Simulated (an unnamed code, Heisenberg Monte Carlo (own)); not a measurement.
# KNiF3: the spin model worked by hand

Task: from a short table of exchange couplings for KNiF3, derive the molecular field and what follows from it.

Main program and level: unnamed code; PBEsol with U = 6 eV on Ni d; plane-wave spin-polarised DFT, collinear, default PAW files, exchange couplings from one run's states.

The experiments to compare with:

For KNiF3, cubic perovskite (literature value for the cubic antiferromagnet), “Incipient geometric lattice instability of cubic fluoroperovskites” (2021, arxiv:2110.13026) quotes earlier work: ordering temperature (Neel temperature) 244.8 K.

In doubt: couplings from runs with rigid moments are approximate, which bears on exchange couplings and what follows from them.

### 1. Set-up

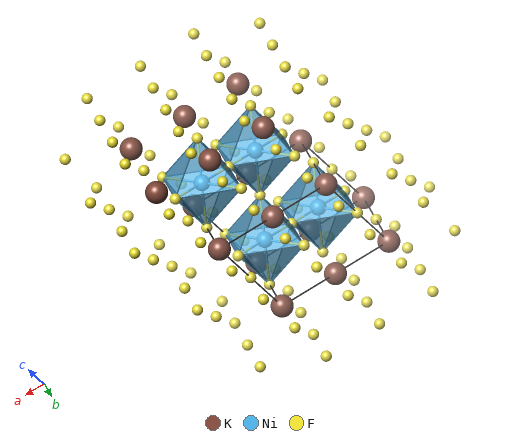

Start, viewed slightly off an axis; potassium brown, nickel blue, fluorine yellow. 1×1×2 cells are drawn. Some periodic images of atoms are drawn too.

### 2. Given

The input, input.yaml:

```yaml
crystal:
  lattice:
    - [8.01614306, 0.0, 0.0]
    - [4.00807153, 4.00807153, 0.0]
    - [4.00807153, 0.0, 4.00807153]
  atoms:
    - { symbol: K, position: [0.0, 0.0, 0.0] }
    - { symbol: K, position: [0.5, 0.0, 0.0] }
    - { symbol: Ni, position: [0.75, 0.5, 0.5], spin: 1.7 }
    - { symbol: Ni, position: [0.25, 0.5, 0.5], spin: -1.7 }
    - { symbol: F, position: [0.5, 0.5, 0.5] }
    - { symbol: F, position: [0.0, 0.5, 0.5] }
    - { symbol: F, position: [0.0, 0.0, 0.5] }
    - { symbol: F, position: [0.5, 0.0, 0.5] }
    - { symbol: F, position: [0.0, 0.5, 0.0] }
    - { symbol: F, position: [0.5, 0.5, 0.0] }
magnetization:
  spin_polarized: true
kpoints:
  mp_grid: { grid: [4, 8, 8] }
  band_path:
    path:
      - [0.0, 0.0, 0.0]
      - [0.0, 0.5, 0.0]
      - [0.25, 0.625, 0.25]
      - [0.75, 0.75, 0.375]
      - [0.0, 0.0, 0.0]
      - [0.5, 0.5, 0.5]
      - [0.5, 0.75, 0.25]
    npoints: 11
hamiltonian:
  xc: pbesol
  hubbard:
    sites: [{ species: Ni, l: d, u_eff: 6.0, starting_ns: occupation_matrices }]
    projectors: ortho-atomic
scf:
  occupations: { method: fermi_dirac, width: 0.05 }
  lower_state_search: "off"
output:
  write_bands: true
  eigenstates:
    nscf_kmesh: { grid: [4, 8, 8] }
    top_band: c96
    exchange_couplings: { magnetic: [{ species: Ni }] }
checkpoint:
  read: ground.run
```

Started as:

```bash
$ dft run input.yaml --threads 4 --pin off --max-ram 15360MiB --backend cpu --events-out ev --progress --plain --runs-dir out
```

Numbers of over 12 decimals in the logs are rounded to 6 here.

Output:

```text
[...]
k-point 0 ↑: bands = [... 44 lower, 3.6247, 3.7311, 3.7311, 3.7311, 9.6880, 9.6880, 9.9912, 13.7923, ... 8 higher]
  k-point 1 ↑: bands = [... 44 lower, 3.6979, 3.7073, 3.7218, 3.7218, 9.5973, 9.6885, 10.2964, 13.8818, ... 8 higher]
  k-point 2 ↑: bands = [... 44 lower, 3.6157, 3.6526, 3.7508, 3.7508, 9.3874, 9.6890, 11.1233, 13.9832, ... 8 higher]
  k-point 18 ↓: bands = [... 44 lower, 3.6237, 3.6237, 3.9487, 3.9487, 9.4913, 9.4913, 12.4407, 12.5438, ... 8 higher]
Occupation matrices written to <dir>
[key lines of the parts left out:]
SCF converged after 16 iterations
Magnetization: 0.0000 μB (48.0000 up, 48.0000 down)
Free energy (F): -19447.848761 eV
Fermi energy:    6.588307 eV
```

It took 3.4 min on 4 threads of Arm Neoverse V2, shared host; peak memory 2.1 GiB.

This run about the antiferromagnetic state, at constrained moments, gave the couplings below. The convention is E = −Σ J_ij e_i·e_j over ordered pairs of unit vectors, so every pair counts twice and J > 0 favours parallel moments. The Ni atoms that carry the moments see the same couplings, so one of them stands for all; s is +1 for neighbours whose moment is parallel in this state and −1 for opposed ones.

| distance (Å) | neighbours z | s | J (meV) |
| --- | --- | --- | --- |
| 4.01 | 6 | -1 | -5.73 |
| 5.67 | 12 | +1 | -0.0969 |

Shells beyond 5.67 Å are left out: from this cut on the running sum stays, over the next shells, within 2.5 % of the sum out to 9.8 Å, so closeness to the program's value is partly built in; the exercise shows the formula.

### 3. The molecular field

Replace the neighbours of one spin by their thermal mean, ⟨e_j⟩ = s_j m ẑ. Since each pair enters the energy twice, the spin feels E = −h e_z with h = 2 J₀ m and J₀ = Σ z s J. A classical unit vector in this field has m = L(h/k_BT), and the Langevin function starts as L(x) ≈ x/3. A solution with m ≠ 0 first appears where 2 J₀/(3 k_BT) = 1.

| distance (Å) | z × s × J | term (meV) | running J₀ (meV) | 2 J₀/3k_B (K) |
| --- | --- | --- | --- | --- |
| 4.01 | 6 × (-1) × (-5.73) | 34.4 | 34.4 | 266 |
| 5.67 | 12 × (+1) × (-0.0969) | -1.16 | 33.2 | 257 |

With k_B = 0.08617 meV/K: T = 2 × 33.22 / (3 × 0.08617) = 257 K. The program, summing all shells, gives 260 K.

### 4. A check against total energies

The energy of a collinear order is −Σ z s J a spin, with the signs s of that order. Summed by program over every pair out to 9.8 Å, against the free energies of self-consistent runs at a smearing of 0.05 eV (meV a magnetic atom, above «antiferro q=(1/2,1/2,1/2) +−»; q in fractions of the reciprocal vectors of the smallest cell):

| typed order | from the couplings | self-consistent | largest moment (μB) |
| --- | --- | --- | --- |
| antiferro q=(0,1/2,1/2) +− | 21.4 | 21.9 | 1.73 |
| antiferro q=(0,0,1/2) +− | 44.2 | 45.4 | 1.75 |
| ferro + | 68.7 | 71.0 | 1.76 |

### 5. Outcome

| Property | Result |
| --- | --- |
| J₀ from the table | 33.2 meV |
| mean-field temperature by hand | 257 K |
| mean-field temperature of the program | 260 K |

In words: The table gives J₀ = 33.2 meV and a mean-field temperature of 257 K, 1.1 % from the program's value. Summed by distance, the neighbours at 4.01 Å support the order most, with 34.4 meV. The couplings miss the energies of the other orders by up to 3 %; leaving out the last 1 Å of pairs moves the sums by up to 0.0475 meV. Fluctuations lower the estimate: 170 K by Tyablikov, 173 K by Monte Carlo (own code), smoothed heat-capacity peak and 191 K by its susceptibility peak, against 260 K in mean field.

What this leaves open: The temperatures are classical; the common factor (S+1)/S = 2 would raise each of them, so which level comes nearest to experiment can rest on a cancellation. On simple test lattices, Monte Carlo cells of this size put the heat-capacity peak about 5 % under the transition. In sibling runs with other settings (the kind of rotation, the Hubbard U, the functional and Hund's J; 2 of 7 at rigid moments) the mean-field temperature, where this order stays the lowest by its couplings, runs from 172 to 707 K. This exercise is set only for crystals whose listed pairs give the program's mean-field value within 4 %, so that agreement is no test of the method. Temperatures are for classical spins of fixed length. The cell is a computed entry of a database, at its computed volume; whether it is the phase that this substance takes at low temperature was not checked, so the results belong to this structure alone. The program's own search for lower states was off in the run that this rests on.

Computed beside measured:

| quantity | measured | mean field, by hand | Tyablikov | Monte Carlo (own code), smoothed heat-capacity peak | its susceptibility peak |
| --- | --- | --- | --- | --- | --- |
| ordering temperature (K) | 244.8 | 257 (+5.0 %) | 170 (-30.4 %) | 173 (-29.4 %) | 191 (-22.1 %) |

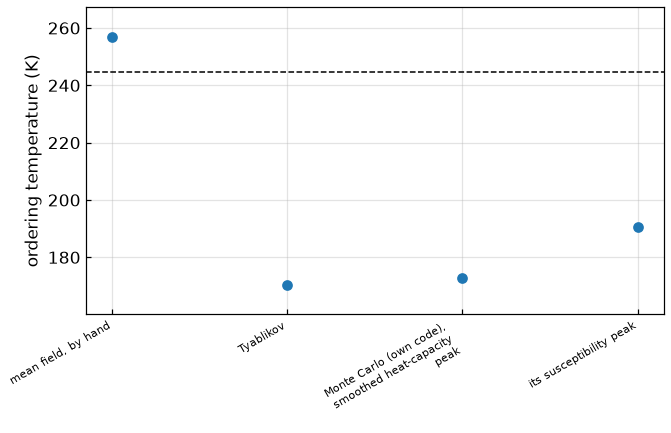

The ordering temperature by level; the dashed line is the measured value.

Measured values from arxiv:2110.13026 (2021).

How well it matches: For the ordering temperature, of the levels listed nearest comes mean field, by hand (+5.0 %) and farthest Tyablikov (-30.4 %). No cell relaxation is part of this session.

[Logs and program files are shortened in this print: banners, set-up blocks, solver, clock and traceback lines can be left out without a mark of their own.]

[Logs are printed without paths, hosts, clocks, repeated set-up lines and the standing remarks that a program may print on its own settings, such as how far it seeks lower states.]

[Hosts, paths, dates, database ids (printed as entryN), source tags and the programs' standing remarks are cut or masked in the printed files.]

[Where a cell is said to come from a database of computed structures, the database is the Materials Project.]
